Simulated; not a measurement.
# Where the states of 1T-PtS₂ bilayer lie

1T-PtS₂ bilayer; a = 3.561 Å in the plane. Computed with PBE (a plane-wave cutoff of 420 eV and 12 × 12 × 1 k-points). The curves are smoothed (Gaussian, σ = 0.12 eV). Zero is the top of the valence band.

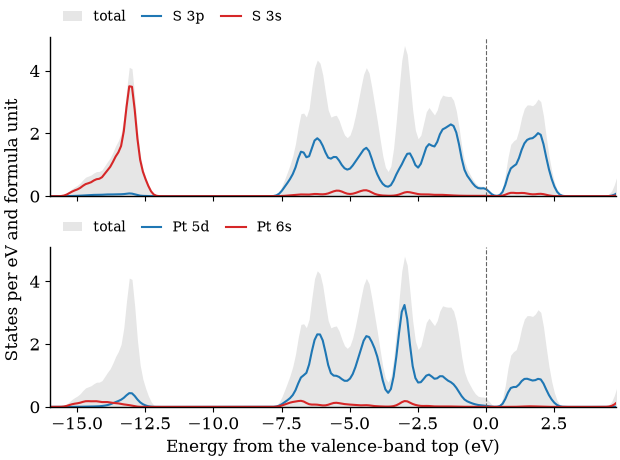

## Questions

1. How wide is the gap?
2. Where in the plot is the highest peak of filled states, and what makes it?
3. What are the lowest empty states made of?

## Answers

1. About 0.8 eV.
2. Near −3.0 eV; mainly Pt 5d (65 %) with S 3p (27 %).
3. Mostly S 3p (61 %) with Pt 5d (31 %), counted over 1.5 eV from the edge.

PBE as a rule gives too small a gap. Spin–orbit coupling is left out; with Pt it would split and shift some states.

The run (SCF, states at listed k-points, fields at the nuclei and DOS, PBE, PtS2, 6 atoms, k-mesh 12×12×1, cutoff 420 eV) took 12 s on 2 threads of Intel Xeon Platinum 8488C (Sapphire Rapids), shared host.
